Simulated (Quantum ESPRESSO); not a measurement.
# Near-edge structure at the Be K edge of Be2B (Fm-3m), part 2 of 3

Aim: the near-edge shape at the Be K edge of Be2B (Fm-3m), and what the core hole does to it.

Quantum ESPRESSO 7.5; X-ray absorption near-edge structure, plane-wave PAW LDA, one-electron final states by a Lanczos continued fraction.

So far. Step 2 (The field without a hole): The mesh shows no gap, so the system is treated as a metal and the core electron is put at the Fermi level (neutral cell). Step 3 (Spectrum without a core hole, Be atom 2): Main maxima below 24 eV (height): 0.4 eV (0.26), 5.5 eV (1.05), 11.6 eV (1.11), 13.9 eV (1.69), 15.5 eV (2.34), 17.2 eV (2.62) and 19.9 eV (1.67). A K edge sees empty p states on the absorber.

### 6. The atom with a core hole

Level of this step: all-electron atom with a core hole and its PAW potential, LDA, scalar-relativistic (Quantum ESPRESSO).

The frozen core must hold the hole, so the absorber gets a data set of its own.

File Be.lda-n-kjpaw-1sch.ld1.in:

```
&input
   title='Be', zed=4., rel=1, iswitch=3, dft='PZ',
   config='1s1 2s2 2p1'
/
&inputp
   file_pseudopw='Be.lda-n-kjpaw-1sch.UPF', author='',
   lpaw=.true.,
   pseudotype=3,
   lloc=-1,
   rcloc=0.9,
   which_augfun='PSQ',
   rmatch_augfun_nc=.true.,
   nlcc=.true.,
   new_core_ps=.true.,
   rcore=1.2,
   tm=.true.,
   zval=3,
   lgipaw_reconstruction=.true., use_paw_as_gipaw=.true.
/
4
2S  1  0  2.00  0.00  1.40  1.80  0.0
2S  2  0  0.00  6.50  1.40  1.80  0.0
2P  2  1  1.00  0.00  1.70  1.80  0.0
2P  2  1  0.00  6.30  1.70  1.80  0.0
```

Run with:

```bash
$ ld1.x < Be.lda-n-kjpaw-1sch.ld1.in > Be.lda-n-kjpaw-1sch.ld1.out
```

Output:

```text
     [... banner and references ...]
PAW data will be used for GIPAW calculation
     --------------------------- All-electron run ----------------------------

     Be
     scalar relativistic calculation

     atomic number is  4.00
     dft =PZ   lsd =0 sic =0 latt =0  beta=0.20 tr2=1.0E-14
     Exchange-correlation= PZ
                           (   1   1   0   0   0   0   0)
     mesh =1041 r(mesh) = 100.85720 a.u. xmin = -7.00 dx = 0.01250
     1 Ry =  13.60569312 eV, c = 137.03599908

     n l     nl                  e(Ry)          e(Ha)          e(eV)
     1 0     1S 1( 1.00)       -10.0231        -5.0116      -136.3719
     2 0     2S 1( 2.00)        -0.6026        -0.3013        -8.1987
     2 1     2P 1( 1.00)        -0.3187        -0.1593        -4.3360

     final scf error:  9.4E-15 reached in  23 iterations

     Etot =     -20.246821 Ry,     -10.123410 Ha,    -275.472027 eV

     Ekin =      20.019801 Ry,      10.009900 Ha,     272.383262 eV
     Encl =     -46.578626 Ry,     -23.289313 Ha,    -633.734485 eV
     Eh   =       9.776597 Ry,       4.888298 Ha,     133.017373 eV
     Exc  =      -3.464592 Ry,      -1.732296 Ha,     -47.138176 eV

     normalization and overlap integrals

     s(1S/1S) =  1.000000  <r> =   0.3930  <r2> =    0.2083  r(max) =   0.2563
     s(1S/2S) = -0.000058
     s(2S/2S) =  1.000000  <r> =   2.1552  <r2> =    5.5878  r(max) =   1.6925
     s(2P/2P) =  1.000000  <r> =   2.2104  <r2> =    6.2684  r(max) =   1.5507

     ------------------------ End of All-electron run ------------------------

     --------------------- Generating PAW atomic setup --------------------

      Generating local potential from pseudized AE potential:
      Matching radius rcloc =   0.9000

[...]
(   1   1   0   0   0   0   0)
     mesh =1041 r(mesh) = 100.85720 a.u. xmin = -7.00 dx = 0.01250
     1 Ry =  13.60569312 eV, c = 137.03599908

     n l     nl                  e(Ry)          e(Ha)          e(eV)
[...]
final scf error:  9.4E-15 reached in  23 iterations

     Etot =     -20.246821 Ry,     -10.123410 Ha,    -275.472027 eV

     Ekin =      20.019801 Ry,      10.009900 Ha,     272.383262 eV
     Encl =     -46.578626 Ry,     -23.289313 Ha,    -633.734485 eV
     Eh   =       9.776597 Ry,       4.888298 Ha,     133.017373 eV
     Exc  =      -3.464592 Ry,      -1.732296 Ha,     -47.138176 eV

     normalization and overlap integrals

     s(1S/1S) =  1.000000  <r> =   0.3930  <r2> =    0.2083  r(max) =   0.2563
     s(1S/2S) = -0.000058
     s(2S/2S) =  1.000000  <r> =   2.1552  <r2> =    5.5878  r(max) =   1.6925
     s(2P/2P) =  1.000000  <r> =   2.2104  <r2> =    6.2684  r(max) =   1.5507

     ------------------------ End of All-electron run ------------------------

     ---------------------- Testing the pseudopotential ----------------------

     Be
     scalar relativistic calculation

     atomic number is  4.00   valence charge is  3.00
     dft = SLA  PZ   NOGX NOGC   lsd =0 sic =0 latt =0  beta=0.20 tr2=1.0E-14
     mesh =1041 r(mesh) = 100.85720 xmin = -7.00 dx = 0.01250

     n l     nl             e AE (Ry)        e PS (Ry)    De AE-PS (Ry)
     1 0     2S   1( 2.00)       -0.60259       -0.60259        0.00000
     2 1     2P   1( 1.00)       -0.31869       -0.31869        0.00000

     eps = 1.3E-15  iter =  3

     Etot =     -20.246821 Ry,     -10.123410 Ha,    -275.472027 eV
     Etotps =    -6.665767 Ry,      -3.332884 Ha,     -90.692381 eV

     Ekin =       5.081042 Ry,       2.540521 Ha,      69.131094 eV
     Encl =     -12.063194 Ry,      -6.031597 Ha,    -164.128116 eV
     Ehrt =       3.780977 Ry,       1.890488 Ha,      51.442811 eV
     Ecxc =      -3.464592 Ry,      -1.732296 Ha,     -47.138170 eV
     (Ecc =      -0.105260 Ry,      -0.052630 Ha,      -1.432134 eV)

     ---------------------- End of pseudopotential test ----------------------
```

Wall time 1 s (1 MPI rank of AMD EPYC 7R43, shared host); peak memory 0.12 GiB.

Removing the core electron and adding it to the valence shell costs the free atom 117.7 eV.

### 7. Supercell with XCH, Be atom 2

The holes are 5.7 Å apart. The excited electron is kept in the cell, where it fills the lowest empty states and screens the hole.

File scf.in:

```
&control
   calculation='scf', prefix='x', pseudo_dir='../pp', outdir='tmp', tprnfor=.true.
/
&system
   ibrav=0, nat=18, ntyp=3, nbnd=27
   ecutwfc=43, ecutrho=350
   occupations='smearing', smearing='mv', degauss=0.015
/
&electrons
   conv_thr=1.8e-07, electron_maxstep=120
   mixing_beta=0.5
/
ATOMIC_SPECIES
B 1.0 B.lda-n-kjpaw.UPF
Be0 1.0 Be.lda-n-kjpaw-1sch.UPF
Be 1.0 Be.lda-n-kjpaw.UPF
CELL_PARAMETERS angstrom
  2.33500000 4.67000000 2.33500000
  4.67000000 -2.33500000 -2.33500000
  -2.33500000 4.67000000 -2.33500000
ATOMIC_POSITIONS crystal
B    0.00000000 0.00000000 0.00000000
B    0.50000000 0.33333333 0.16666667
B    0.00000000 0.66666667 0.33333333
B    0.00000000 0.33333333 0.66666667
B    0.50000000 0.66666667 0.83333333
B    0.50000000 0.00000000 0.50000000
Be0  0.12500000 0.00000000 0.62500000
Be   0.62500000 0.33333333 0.79166667
Be   0.12500000 0.66666667 0.95833333
Be   0.12500000 0.33333333 0.29166667
Be   0.62500000 0.66666667 0.45833333
Be   0.62500000 0.00000000 0.12500000
Be   0.37500000 0.00000000 0.87500000
Be   0.87500000 0.33333333 0.04166667
Be   0.37500000 0.66666667 0.20833333
Be   0.37500000 0.33333333 0.54166667
Be   0.87500000 0.66666667 0.70833333
Be   0.87500000 0.00000000 0.37500000
K_POINTS automatic
5 5 5 0 0 0
```

Run with:

```bash
$ OMP_NUM_THREADS=1 mpirun --oversubscribe --bind-to none -np 4 pw.x -nk 4 -in scf.in > scf.out
```

Output:

```text
     [... banner and references ...]
[banner, memory and clock lines left out]
using ibrav=0 with symmetry is DISCOURAGED, use correct ibrav instead

     G-vector sticks info

     bravais-lattice index     =            0
     lattice parameter (alat)  =      10.8084  a.u.
     unit-cell volume          =    1030.9521 (a.u.)^3
     number of atoms/cell      =           18
     number of atomic types    =            3
     number of electrons       =        43.00
     number of Kohn-Sham states=           27
     kinetic-energy cutoff     =      43.0000  Ry
     charge density cutoff     =     350.0000  Ry
     scf convergence threshold =      1.8E-07
     mixing beta               =       0.5000
     number of iterations used =            8  plain     mixing
     Exchange-correlation= SLA  PZ   NOGX NOGC
                           (   1   1   0   0   0   0   0)

     celldm(1)=  10.808399  celldm(2)=   0.000000  celldm(3)=   0.000000
     celldm(4)=   0.000000  celldm(5)=   0.000000  celldm(6)=   0.000000

     crystal axes: (cart. coord. in units of alat)
               a(1) = (   0.408248   0.816497   0.408248 )
               a(2) = (   0.816497  -0.408248  -0.408248 )
               a(3) = (  -0.408248   0.816497  -0.408248 )

     reciprocal axes: (cart. coord. in units 2 pi/alat)
               b(1) = (  0.612372  0.612372  0.612372 )
               b(2) = (  0.816497  0.000000 -0.816497 )
               b(3) = ( -0.204124  0.612372 -1.020621 )

     ../pp/B.lda-n-kjpaw.UPF
     Pseudo is Projector augmented-wave + core cor, Zval =  3.0
     Shape of augmentation charge: PSQ
     Using radial grid of 1059 points,  4 beta functions with:
[...]
ethr =  4.39E-09,  avg # of iterations =  1.9

     total energy              =    -143.96056700 Ry
     estimated scf accuracy    <       0.00000091 Ry

     iteration # 15     ecut=    43.00 Ry     beta= 0.50
     Davidson diagonalization with overlap
     ethr =  2.11E-09,  avg # of iterations =  2.9

     End of self-consistent calculation

          k = 0.0000 0.0000 0.0000 (  4961 PWs)   bands (ev):

    -4.9029  -1.7221  -1.0576  -0.9234  -0.8689  -0.6240  -0.2108   0.6811
     1.0140   1.0928   1.4003   2.1567   2.3511   3.2610   3.3843   3.8225
     3.9999   4.6764   5.0573   6.5711   6.5740   8.7603   8.7686   8.7773
     9.8594   9.8873  10.0009

     [... bands of 38 further k-points ...]

     the Fermi energy is     6.2376 ev

!    total energy              =    -143.96056707 Ry
     total all-electron energy =      -637.576607 Ry
     estimated scf accuracy    <       0.00000008 Ry
     smearing contrib. (-TS)   =       0.00047034 Ry
     internal energy E=F+TS    =    -143.96103741 Ry

     The total energy is F=E-TS. E is the sum of the following terms:
     one-electron contribution =      37.05247379 Ry
     hartree contribution      =       3.86518755 Ry
     xc contribution           =     -37.26657035 Ry
     ewald contribution        =     -75.40620108 Ry
     one-center paw contrib.   =     -72.20592732 Ry

     convergence has been achieved in  15 iterations

     Forces acting on atoms (cartesian axes, Ry/au):

     atom    1 type  1   force =     0.02598188   -0.02436087    0.02598188
     atom    2 type  1   force =    -0.00150588   -0.00189989   -0.00108452
     atom    3 type  1   force =     0.02678087    0.02672471   -0.02397730
[...]
atom   17 type  3   force =     0.00566378    0.00156523    0.00211035
     atom   18 type  3   force =     0.00088464    0.00377793    0.00088464

     Total force =     0.090246     Total SCF correction =     0.000070

     XML data file, charge density, pseudopotentials, collected wavefunctions
```

Elapsed: 53 s, on 4 MPI ranks; peak memory 0.15 GiB.

Energy with the hole: -8674.672 eV, cores included.

### 8. Spectrum with XCH, Be atom 2

The Lanczos recursion gives the spectrum without computing empty bands; each polarisation needs a run of its own on the full k mesh. xe0 is set between filled and empty states, and states below it are cut, here at the Fermi level, which holds the excited electron. The file of filecore holds the core orbital, taken from the hole-free data set.

File xspectra.in:

```
&input_xspectra
   calculation='xanes_dipole', edge='K'
   prefix='x', outdir='tmp', xiabs=2, xe0=6.2376
   xonly_plot=.false., x_save_file='xanes.sav'
   xniter=3000, xcheck_conv=20, xerror=0.005
   xcoordcrys=.false., xepsilon(1)=1, xepsilon(2)=0, xepsilon(3)=0
/
&plot
   xnepoint=413, xemin=-10, xemax=45, terminator=.true., cut_occ_states=.true.
   xgamma=0.4
/
&pseudos
   filecore='../Be.wfc'
/
&cut_occ
   cut_desmooth=0.1, cut_stepl=0.05, cut_stepu=0.05, cut_ierror=1e-5
/
6 6 6 0 0 0
```

xspectra_1.in, as its differences from xspectra.in of step 8:

```diff
@@ -5,3 +5,3 @@
    xniter=3000, xcheck_conv=20, xerror=0.005
-   xcoordcrys=.false., xepsilon(1)=1, xepsilon(2)=0, xepsilon(3)=0
+   xcoordcrys=.false., xepsilon(1)=0, xepsilon(2)=1, xepsilon(3)=0
 /
```

Run with:

```bash
$ OMP_NUM_THREADS=1 mpirun --oversubscribe --bind-to none -np 4 xspectra.x -nk 4 -in xspectra.in > xspectra.out
```

Output:

```text
     [... banner and references ...]
Reading input_file

     calculation: xanes_dipole

     xepsilon  [cartesian coordinates]:   1.000000   0.000000   0.000000

     xonly_plot: FALSE
        => complete calculation: Lanczos + spectrum plot

     filecore (core-wavefunction file): ../Be.wfc

     main plot parameters:
        cut_occ_states: TRUE
        gamma_mode:  constant
        -> using xgamma [eV]:  0.40
        xemin [eV]: -10.00
        xemax [eV]:  45.00
        xnepoint:  413
        xe0 [eV]:   6.237600 (energy zero read in input file)

     WARNING: variable ef_r is obsolete

                      Reading SCF save directory: x.save

     tmp/x.save/

     Exchange-correlation= PZ
                           (   1   1   0   0   0   0   0)

     G-vector sticks info

                           Getting the Fermi energy

     From SCF save directory:
        ehomo [eV]:    6.5987 (highest occupied level)
        elumo [eV]:    6.6120 (lowest occupied level)
        ef    [eV]:    6.5987

     -> ef (in eV) will be written in x_save_file

                           Energy zero of the spectrum

     -> ef will NOT be used as energy zero of the spectrum
       (because xe0 read in input file)

     G-vector sticks info

     bravais-lattice index     =            0
     lattice parameter (alat)  =      10.8084  a.u.
     unit-cell volume          =    1030.9521 (a.u.)^3
     number of atoms/cell      =           18
     number of atomic types    =            3
     number of electrons       =        43.00
     number of Kohn-Sham states=           27
     kinetic-energy cutoff     =      43.0000  Ry
     charge density cutoff     =     350.0000  Ry
     Exchange-correlation= PZ
                           (   1   1   0   0   0   0   0)

     celldm(1)=  10.808399  celldm(2)=   0.000000  celldm(3)=   0.000000
     celldm(4)=   0.000000  celldm(5)=   0.000000  celldm(6)=   0.000000

     crystal axes: (cart. coord. in units of alat)
               a(1) = (   0.408248   0.816497   0.408248 )
               a(2) = (   0.816497  -0.408248  -0.408248 )
               a(3) = (  -0.408248   0.816497  -0.408248 )

     reciprocal axes: (cart. coord. in units 2 pi/alat)
               b(1) = (  0.612372  0.612372  0.612372 )
               b(2) = (  0.816497  0.000000 -0.816497 )
               b(3) = ( -0.204124  0.612372 -1.020621 )

     ../pp/B.lda-n-kjpaw.UPF
     Pseudo is Projector augmented-wave + core cor, Zval =  3.0
     Shape of augmentation charge: PSQ
     Using radial grid of 1059 points,  4 beta functions with:
                l(1) =   0
                l(2) =   0
                l(3) =   1
                l(4) =   1
     Q(r) pseudized with 0 coefficients

     PseudoPot. #2 for Be:     Pseudo is Projector augmented-wave + core cor, Zval =  3.0

     PseudoPot. #3 for Be:     Pseudo is Projector augmented-wave + core cor, Zval =  2.0

     atomic species   valence    mass     pseudopotential
     B                 3.00     1.00000     B ( 1.00)
     Be0               3.00     1.00000     Be( 1.00)
     Be                2.00     1.00000     Be( 1.00)

      2 Sym. Ops. (no inversion) found

   Cartesian axes

     site n.     atom                  positions (alat units)
         1        B      tau(   1) = (   0.0000000   0.0000000   0.0000000  )
         2        B      tau(   2) = (   0.4082483   0.4082483   0.0000000  )
         3        B      tau(   3) = (   0.4082483  -0.0000000  -0.4082483  )
         4        B      tau(   4) = (  -0.0000000   0.4082483  -0.4082483  )
         5        B      tau(   5) = (   0.4082483   0.8164966  -0.4082483  )
         6        B      tau(   6) = (   0.0000000   0.8164966   0.0000000  )
         7        Be0    tau(   7) = (  -0.2041241   0.6123724  -0.2041241  )
         8        Be     tau(   8) = (   0.2041241   1.0206207  -0.2041241  )
         9        Be     tau(   9) = (   0.2041241   0.6123724  -0.6123724  )
        10        Be     tau(  10) = (   0.2041241   0.2041241  -0.2041241  )
[...]
12        Be     tau(  12) = (   0.2041241   0.6123724   0.2041241  )
[...]
16        Be     tau(  16) = (   0.2041241   0.6123724  -0.2041241  )
        17        Be     tau(  17) = (   0.6123724   1.0206207  -0.2041241  )
        18        Be     tau(  18) = (   0.2041241   1.0206207   0.2041241  )

     number of k points=   216  Marzari-Vanderbilt smearing, width (Ry)=  0.0150

     Number of k-points >= 100: set verbosity='high' to print them.

     Dense  grid:   113895 G-vectors     FFT dimensions: (  72,  72,  72)

     Smooth grid:    39339 G-vectors     FFT dimensions: (  45,  45,  45)

     The potential is recalculated from file :
     tmp/x.save/charge-density

     Starting wfcs are   72 atomic wfcs
     Checking if some PAW data can be deallocated...

               Reading core wavefunction file for the absorbing atom

     ../Be.wfc successfully read

                              Attributing the PAW radii
                     for the absorbing atom [units: Bohr radius]

        PAW proj 1: r_paw(l= 0)= 2.70  (1.5*r_cut)
        PAW proj 2: r_paw(l= 0)= 2.70  (1.5*r_cut)
        PAW proj 3: r_paw(l= 1)= 2.70  (1.5*r_cut)
        PAW proj 4: r_paw(l= 1)= 2.70  (1.5*r_cut)

        NB: The calculation will not necessary use all these r_paw values.
            - For a edge in the electric-dipole approximation,
              only the r_paw(l=1) values are used.
            - For a K edge in the electric-quadrupole approximation,
              only the r_paw(l=2) values are used.

            - For a L2 or L3 edge in the electric-quadrupole approximation,

              all projectors (s, p and d) are used.

                          Starting XANES calculation
                     in the electric dipole approximation

     Method of calculation based on the Lanczos recursion algorithm
        - STEP 1: Construction of a kpoint-dependent Lanczos basis,
          in which the Hamiltonian is tridiagonal (each 'iter'
          corresponds to the calculation of one more Lanczos vector)
        - STEP 2: Calculation of the cross-section as a continued fraction
          averaged over the k-points.

     ... Begin STEP 1 ...

        Radial transition matrix element(s) used in the calculation of the
        initial vector of the Lanczos basis (|tilde{phi}_abs> normalized)
        | For PAW proj. (l=1) #1: radial matrix element =   0.376091870
        | For PAW proj. (l=1) #2: radial matrix element =   0.291512799

NB: the    54 k-point are not all listed below because npool=  4
        |-------------------------------------------------------------
        ! k-point #     1:  ( 0.0000,  0.0000,  0.0000),  0.0093,   1
        |-------------------------------------------------------------
 okvan= T
        |   Norm of the initial Lanczos vector: 0.42189710E+00
        |   Estimated error at iter     20:   1.00989064
        |   Estimated error at iter     40:   0.15763029
        |   Estimated error at iter     60:   0.26000362
        |   Estimated error at iter     80:   0.11117465
        |   Estimated error at iter    100:   0.07416702
[...]
!   => CONVERGED at iter    380 with error=  0.00211417
        |-------------------------------------------------------------
        ! k-point #     2:  (-0.0340,  0.1021, -0.1701),  0.0093,   1
        |-------------------------------------------------------------
 okvan= T
        |   Norm of the initial Lanczos vector: 0.42185677E+00
[...]
!   => CONVERGED at iter    420 with error=  0.00471513
        |-------------------------------------------------------------
     [... 51 further k-points ...]
        ! k-point #    54:  ( 0.2041,  0.6124, -1.0206),  0.0093,   1
        |-------------------------------------------------------------
 okvan= T
        |   Norm of the initial Lanczos vector: 0.42179861E+00
[...]
|   Estimated error at iter    380:   0.00918120
        |   Estimated error at iter    400:   0.00803424
        |   Estimated error at iter    420:   0.00527550
        !   => CONVERGED at iter    440 with error=  0.00314781

     Results of STEP 1 successfully written in x_save_file
     x_save_file name:
     ->  xanes.sav
     x_save_file version:  2

     ... End STEP 1 ...

     ... Begin STEP 2 ...

     The spectrum is calculated using the following parameters:
        xe0 [eV]:    6.2376
        the occupied states are elimintate from the spectrum
        xemin [eV]: -10.00
        xemax [eV]:  45.00
        xnepoint:  413
        constant broadening parameter [eV]:    0.400
        Core level energy [eV]:  -111.5
         (from electron binding energy of neutral atoms in X-ray data booklet)

     Cross-section successfully written in xanes.dat

     ... End STEP 2 ...

                                END JOB XSpectra
```

Wall time 3.4 min (4 MPI ranks); peak memory 0.13 GiB; 13 min of CPU time.

The Be K spectrum, Be atom 2, excited-electron core hole (neutral cell) (energy from the energy zero of the input (xe0, at the border of filled and empty states); intensity scaled to a mean of 1 over the first 20 eV; the points at xe0, where the cut of filled states can leave a spike, are interpolated):

```csv
E (eV),intensity
-2.0,0.04
-0.5,0.11
1.0,0.26
2.5,0.21
4.0,1.35
5.5,1.59
7.0,1.13
8.5,1.15
10.0,1.28
11.5,1.38
13.0,1.42
14.5,1.46
16.0,0.80
17.5,0.49
19.0,0.69
20.5,0.37
22.0,0.34
23.5,0.44
25.0,0.41
26.5,0.31
28.0,0.29
29.5,0.42
31.0,0.53
```

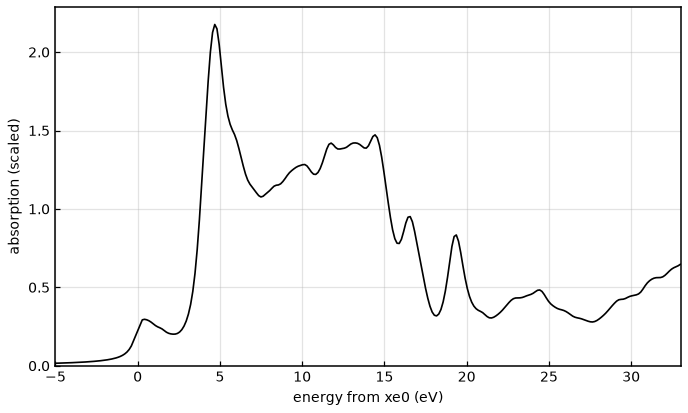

The Be K edge, Be atom 2, excited-electron core hole (neutral cell): main maxima at 4.7, 13.2 and 14.4 eV.

Main maxima below 24 eV (height): 0.4 eV (0.30), 4.7 eV (2.18), 10.2 eV (1.28), 11.8 eV (1.42), 13.2 eV (1.42), 14.4 eV (1.47) and 16.6 eV (0.95). 

The total-energy difference is 113.32 eV. One term is added: -4.44 eV, since the hole is spin-paired here and a spin-polarised one costs that much less in the free atom (computed apart). The photon energy is then 108.88 eV. The tabulated edge of the element is 111.5 eV. The functional leaves an error in such absolute values: in the free atom LDA prices this hole 1.6 eV below PBE (computed apart), and PBE is itself good to a few eV.

(Part 2 of 3 ends here.)

[Banner, clock and machine lines of the logs are left out without a mark of their own.]

[Logs are printed without paths, hosts, clocks, repeated set-up lines and the standing remarks that a program may print on its own settings, such as how far it seeks lower states.]

[Hosts, paths, dates, database ids (printed as entryN), source tags and the programs' standing remarks are cut or masked in the printed files.]

[Lists of maxima count a maximum above −3 eV only where it reaches 4 % of the highest in the window and stands out from its surroundings by 2 % of it (1.5 % where it reaches 55 %); shoulders and weaker maxima are passed over, and of the rest the first, up to two pre-edge ones and the few strongest are named.]
